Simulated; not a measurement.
# CH₆O₄Sn: one molecule under many settings, part 2 of 2

Gaussian basis; the settings change from run to run. The steps go on from the part before.

### Step 5. HSE06/def2-TZVP

This run has multiplicity 3, coordinates scaled by 1.12.

in.yaml

```yaml
crystal:
  periodic: [false, false, false]
  atoms:
    - {symbol: C, position_ang: [-0.174921, -1.488100, 1.777737]}
    - {symbol: O, position_ang: [0.770749, -1.012115, 0.599832]}
    - {symbol: Sn, position_ang: [0.199353, 0.614429, -0.723980]}
    - {symbol: O, position_ang: [2.029691, 1.143106, -1.772411]}
    - {symbol: O, position_ang: [-1.314791, 0.147100, -2.220620]}
    - {symbol: O, position_ang: [-0.672694, 2.189432, 0.497083]}
    - {symbol: H, position_ang: [0.470488, -2.250629, 2.484943]}
    - {symbol: H, position_ang: [-1.155522, -2.094767, 1.356282]}
    - {symbol: H, position_ang: [-0.562320, -0.553992, 2.472320]}
    - {symbol: H, position_ang: [2.902148, 0.743203, -1.283788]}
    - {symbol: H, position_ang: [-0.886443, -0.146335, -3.163768]}
    - {symbol: H, position_ang: [-1.519720, 2.646842, 0.014450]}
basis:
  gaussian: {orbitals: def2-TZVP}
magnetization: {spin_polarized: true, initial_magnetization: 2}
hamiltonian: {xc: {name: HSE06}}
output: {forces: true}
```

On the command line:

```sh
$ dft run in.yaml --threads 4 --pin off --events-out ev --progress --plain --max-ram 11315MiB
```

The log of the run:

```text
Functional definition: HSE06
  name "HSE06"
  cite "Heyd, Scuseria & Ernzerhof, J. Chem. Phys. 118, 8207 (2003) doi:10.1063/1.1564060"
  cite "Krukau, Vydrov, Izmaylov & Scuseria, J. Chem. Phys. 125, 224106 (2006) doi:10.1063/1.2404663"
  cite "Heyd & Scuseria, J. Chem. Phys. 120, 7274 (2004) doi:10.1063/1.1668634"
  cite "Ernzerhof & Perdew, J. Chem. Phys. 109, 3313 (1998) doi:10.1063/1.476928"
  cite "Perdew, Burke & Ernzerhof, Phys. Rev. Lett. 77, 3865 (1996) doi:10.1103/PhysRevLett.77.3865"
  parent pbe
  parameter a = 0.25
  parameter omega = 0.11/bohr
  # The whole range is PBE's own exchange, as in plane waves. The composition of these papers is wPBEh.
  exchange = pbe_x - a*pbe_x_sr(omega) + a*exact_x_sr(omega)
  correlation = pbe_c
1509 factors; their error is unknown
108 factors; integrals over basis functions are off by at most 3.6e-7 eV
mean field evaluation 1: about -15125.0811 eV, gradient 7.1e1 eV
mean field evaluation 2: about -14933.8900 eV, gradient 1.9e2 eV
mean field evaluation 4: about -15134.3845 eV, gradient 4.6e1 eV
mean field evaluation 8: about -15141.4284 eV, gradient 1.8e1 eV
mean field evaluation 16: about -15143.2601 eV, gradient 3.7e-1 eV
mean field evaluation 32: about -15143.3516 eV, gradient 6.2e-3 eV
mean field evaluation 64: about -15142.7682 eV, gradient 7.2e0 eV
mean field -15143.35156896 eV, -556.5079056269 hartree, gradient 9.8e-6 eV, S^2 2.024795; 10 other end points of the search recorded, 0 dependent functions left out
the calculation of the forces begins
reference -15143.35162352 eV, -556.5079076320 hartree; 34, 32 occupied and 207, 209 virtual orbitals, 1509 factors
Total energy: -15143.35162352 eV, -556.5079076320 hartree
Atom 0 at    -0.174921    -1.488100     1.777737 Å, force     0.539459    -0.472767     0.711124 eV/Å
Atom 1 at     0.770749    -1.012115     0.599832 Å, force    -2.381630    -2.151706     3.690927 eV/Å
Atom 2 at     0.199353     0.614429    -0.723980 Å, force    -0.494369     2.307710    -1.630586 eV/Å
Atom 3 at     2.029691     1.143106    -1.772411 Å, force     2.036956    -1.750267     2.341592 eV/Å
Atom 4 at    -1.314791     0.147100    -2.220620 Å, force     2.146025    -0.852674    -2.616727 eV/Å
Atom 5 at    -0.672694     2.189432     0.497083 Å, force    -2.406872     0.603627    -2.328702 eV/Å
Atom 6 at     0.470488    -2.250629     2.484943 Å, force    -1.566671     2.018075    -2.039959 eV/Å
Atom 7 at    -1.155522    -2.094767     1.356282 Å, force     2.606038     1.744352     0.635906 eV/Å
Atom 8 at    -0.562320    -0.553992     2.472320 Å, force     1.072561    -2.111503    -2.190545 eV/Å
Atom 9 at     2.902148     0.743203    -1.283788 Å, force    -3.328891     1.438792    -1.683694 eV/Å
Atom 10 at    -0.886443    -0.146335    -3.163768 Å, force    -1.370364     1.089487     3.513084 eV/Å
Atom 11 at    -1.519720     2.646842     0.014450 Å, force     3.147757    -1.863125     1.597579 eV/Å
Dipole moment:    -0.071478    -0.900260     0.637974 e Å
```

Run time: 2 min. Hardware: 4 threads of Intel Xeon at 2.50GHz, shared host; peak memory 1.4 GiB.

Largest force 4.891 eV/Å, dipole 5.31 D, ⟨S²⟩ 2.025.

### Step 6. SPW92/def2-TZVP

Options: charge -1, multiplicity 2, a grid of angular degree 11.

in.yaml

```yaml
crystal:
  periodic: [false, false, false]
  atoms:
    - {symbol: C, position_ang: [-0.156179, -1.328661, 1.587265]}
    - {symbol: O, position_ang: [0.688168, -0.903674, 0.535564]}
    - {symbol: Sn, position_ang: [0.177994, 0.548597, -0.646410]}
    - {symbol: O, position_ang: [1.812224, 1.020630, -1.582510]}
    - {symbol: O, position_ang: [-1.173921, 0.131339, -1.982696]}
    - {symbol: O, position_ang: [-0.600620, 1.954850, 0.443824]}
    - {symbol: H, position_ang: [0.420078, -2.009490, 2.218699]}
    - {symbol: H, position_ang: [-1.031716, -1.870327, 1.210966]}
    - {symbol: H, position_ang: [-0.502071, -0.494635, 2.207428]}
    - {symbol: H, position_ang: [2.591203, 0.663574, -1.146239]}
    - {symbol: H, position_ang: [-0.791467, -0.130657, -2.824793]}
    - {symbol: H, position_ang: [-1.356892, 2.363252, 0.012902]}
basis:
  gaussian: {orbitals: def2-TZVP, final_grid: {core_spheres: 5, valence_spheres: 4, degree: 11}}
total_charge: -1
magnetization: {spin_polarized: true, initial_magnetization: 1}
hamiltonian: {xc: {name: SPW92}}
```

Same command.

The log of the run:

```text
Functional definition: SPW92
  name "SPW92"
  cite "Dirac, Proc. Camb. Phil. Soc. 26, 376 (1930) doi:10.1017/S0305004100016108"
  cite "Slater, Phys. Rev. 81, 385 (1951) doi:10.1103/PhysRev.81.385"
  cite "Perdew & Wang, Phys. Rev. B 45, 13244 (1992) doi:10.1103/PhysRevB.45.13244"
  exchange = slater_x
  correlation = pw_c
1436 factors; their error is unknown
mean field evaluation 1: about -15067.0352 eV, gradient 6.6e1 eV
mean field evaluation 2: about -14996.9869 eV, gradient 1.5e2 eV
mean field evaluation 4: about -15081.8231 eV, gradient 1.1e1 eV
mean field evaluation 8: about -15082.3115 eV, gradient 2.5e0 eV
mean field evaluation 16: about -15080.1370 eV, gradient 6.5e0 eV
mean field -15082.30172840 eV, -554.2643653676 hartree, gradient 1.3e-5 eV, S^2 0.750312; 0 other end points of the search recorded, 0 dependent functions left out
reference -15082.30177000 eV, -554.2643668960 hartree; 34, 33 occupied and 207, 208 virtual orbitals, 1436 factors
Total energy: -15082.30177000 eV, -554.2643668960 hartree
```

Run time: 6.5 s. Hardware: 4 threads of Intel Xeon at 2.50GHz, shared host; peak memory 0.66 GiB.

⟨S²⟩ 0.750.

### Step 7. PBE/def2-mTZVP

This run has multiplicity 3, D3(BJ) with three-body dispersion, the search for lower states set to full.

in.yaml, as its differences from that of step 6:

```diff
@@ -16,5 +16,5 @@
 basis:
-  gaussian: {orbitals: def2-TZVP, final_grid: {core_spheres: 5, valence_spheres: 4, degree: 11}}
-total_charge: -1
-magnetization: {spin_polarized: true, initial_magnetization: 1}
-hamiltonian: {xc: {name: SPW92}}
+  gaussian: {orbitals: def2-mTZVP}
+magnetization: {spin_polarized: true, initial_magnetization: 2}
+hamiltonian: {xc: {name: PBE}, dispersion: d3bjatm}
+scf: {lower_state_search: full}
```

Same command.

The log of the run:

```text
Functional definition: PBE
  name "PBE"
  cite "Perdew, Burke & Ernzerhof, Phys. Rev. Lett. 77, 3865 (1996) doi:10.1103/PhysRevLett.77.3865"
  parent pbe
  parameter kappa = 0.804
  parameter beta = 0.06672455060314922
  exchange = pbe_x(kappa = kappa, mu = beta*pi^2/3)
  correlation = pbe_c(beta = beta)
1433 factors; their error is unknown
mean field evaluation 1: about -15119.2675 eV, gradient 8.6e1 eV
mean field evaluation 2: about -14912.4876 eV, gradient 2.1e2 eV
mean field evaluation 4: about -15133.6809 eV, gradient 5.1e1 eV
mean field evaluation 8: about -15141.6016 eV, gradient 2.2e1 eV
mean field evaluation 16: about -15144.4686 eV, gradient 6.2e0 eV
mean field evaluation 32: about -15144.6555 eV, gradient 2.8e-4 eV
mean field evaluation 64: about -15144.5763 eV, gradient 6.2e-1 eV
mean field evaluation 96: about -15144.4968 eV, gradient 1.0e0 eV
mean field evaluation 128: about -15144.5242 eV, gradient 1.1e-4 eV
mean field evaluation 160: about -15106.8401 eV, gradient 9.2e1 eV
mean field evaluation 192: about -15141.2825 eV, gradient 2.3e1 eV
mean field evaluation 224: about -15137.5856 eV, gradient 3.5e1 eV
mean field evaluation 256: about -14454.6742 eV, gradient 3.0e2 eV
mean field evaluation 288: about -15142.3246 eV, gradient 1.9e1 eV
mean field -15144.65551518 eV, -556.5558247666 hartree, gradient 3.9e-6 eV, S^2 2.002460; 17 other end points of the search recorded, 0 dependent functions left out
reference -15144.65557446 eV, -556.5558269450 hartree; 34, 32 occupied and 135, 137 virtual orbitals, 1433 factors
Total energy: -15144.87900124 eV, -556.5640377280 hartree
```

It took 68 s on 4 threads of Intel Xeon at 2.50GHz, shared host; peak memory 0.55 GiB.

⟨S²⟩ 2.002.

### Step 8. HF/def2-TZVPP

in.yaml, as its differences from that of step 7:

```diff
@@ -16,5 +16,4 @@
 basis:
-  gaussian: {orbitals: def2-mTZVP}
-magnetization: {spin_polarized: true, initial_magnetization: 2}
-hamiltonian: {xc: {name: PBE}, dispersion: d3bjatm}
-scf: {lower_state_search: full}
+  gaussian: {orbitals: def2-TZVPP}
+hamiltonian: {xc: {name: HF}}
+output: {forces: true}
```

The command is unchanged.

The log of the run:

```text
Functional definition: HF
  name "HF"
  cite "Fock, Z. Phys. 61, 126 (1930) doi:10.1007/BF01340294"
  parent pbe
  exchange = exact_x
  correlation = 0
1843 factors; their error is unknown
mean field evaluation 1: about -15077.8207 eV, gradient 6.5e1 eV
mean field evaluation 2: about -15082.0584 eV, gradient 4.4e1 eV
mean field evaluation 4: about -15085.0447 eV, gradient 7.4e-1 eV
mean field evaluation 8: about -15085.4209 eV, gradient 8.0e-1 eV
mean field evaluation 16: about -15078.2147 eV, gradient 6.5e1 eV
mean field -15085.42151804 eV, -554.3790155220 hartree, gradient 1.7e-5 eV, S^2 0.000000; 0 other end points of the search recorded, 0 dependent functions left out
the calculation of the forces begins
reference -15085.42151804 eV, -554.3790155220 hartree; 33, 33 occupied and 256, 256 virtual orbitals, 1843 factors
Total energy: -15085.42151804 eV, -554.3790155220 hartree
Atom 0 at    -0.156179    -1.328661     1.587265 Å, force     0.177689    -0.209772     0.132727 eV/Å
Atom 1 at     0.688168    -0.903674     0.535564 Å, force    -0.701362     0.508557    -0.114786 eV/Å
Atom 2 at     0.177994     0.548597    -0.646410 Å, force     0.083321     0.000916     0.062512 eV/Å
Atom 3 at     1.812224     1.020630    -1.582510 Å, force     0.371194    -0.652030     0.958588 eV/Å
Atom 4 at    -1.173921     0.131339    -1.982696 Å, force     1.093203    -0.208541    -0.570335 eV/Å
Atom 5 at    -0.600620     1.954850     0.443824 Å, force    -0.691798    -0.018032    -1.047594 eV/Å
Atom 6 at     0.420078    -2.009490     2.218699 Å, force    -0.241425     0.234879    -0.200352 eV/Å
Atom 7 at    -1.031716    -1.870327     1.210966 Å, force     0.318776     0.204226     0.082936 eV/Å
Atom 8 at    -0.502071    -0.494635     2.207428 Å, force     0.148331    -0.265306    -0.257343 eV/Å
Atom 9 at     2.591203     0.663574    -1.146239 Å, force    -0.835961     0.494692    -0.631401 eV/Å
Atom 10 at    -0.791467    -0.130657    -2.824793 Å, force    -0.606922     0.289170     0.941800 eV/Å
Atom 11 at    -1.356892     2.363252     0.012902 Å, force     0.884953    -0.378758     0.643250 eV/Å
Dipole moment:    -0.042620    -0.172537    -0.020825 e Å
```

Wall time 13 s (4 threads of Intel Xeon at 2.50GHz, shared host); peak memory 0.99 GiB.

Largest force 1.256 eV/Å, dipole 0.86 D.

### Step 9. The runs in one table

```tsv
level	charge	multiplicity	geometry	functions	energy (eV)	time
r2SCAN/def2-TZVPD	0	1	shaken	307	-15148.279	43 s
PBE0-DH/def2-SVP	0	1	relaxed	126	-15134.369	12 s
wB97X-V/ANO-RCC-VTZP	0	1	relaxed	302	-177396.041	7.9 min
HSE06/def2-TZVP	0	3	scaled	241	-15143.352	2 min
SPW92/def2-TZVP	-1	2	relaxed	241	-15082.302	6.5 s
PBE/def2-mTZVP	0	3	relaxed	169	-15144.879	68 s
HF/def2-TZVPP	0	1	relaxed	289	-15085.422	13 s
```

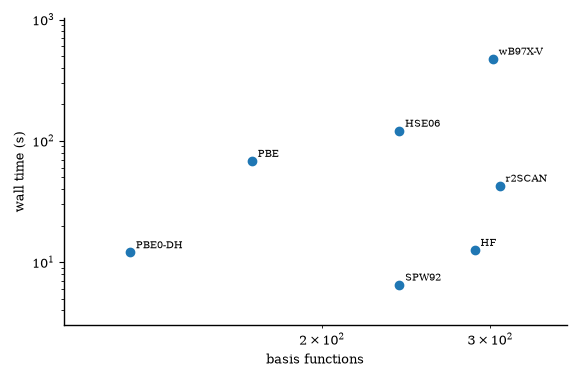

Wall time against the number of basis functions (shared host).

### Step 10. Summary of results

What follows sums up all 2 parts.

| quantity | value |
| --- | --- |
| runs | 7 |
| quickest | SPW92/def2-TZVP, 6.5 s |
| slowest | wB97X-V/ANO-RCC-VTZP, 7.9 min |
| spread of total energies, same state and geometry | 162310.6 eV |
| dipole, same state and geometry | 0.81 to 0.86 D |

What this shows: Run time spans a factor of 73, from SPW92/def2-TZVP to wB97X-V/ANO-RCC-VTZP. The jobs differ in tasks and options as well as level. The totals spread over 162311 eV; they can't be compared across methods or bases. Some of these runs are scalar-relativistic and others not, which shifts the totals of all-electron atoms past neon by several eV an atom and more; core potentials, where a basis has them, take the core out of the total altogether. At the PBE0-D4/def2-TZVP geometry and in the same state, the sound runs without point charges leave forces up to 1.26 eV/Å (HF/def2-TZVPP).
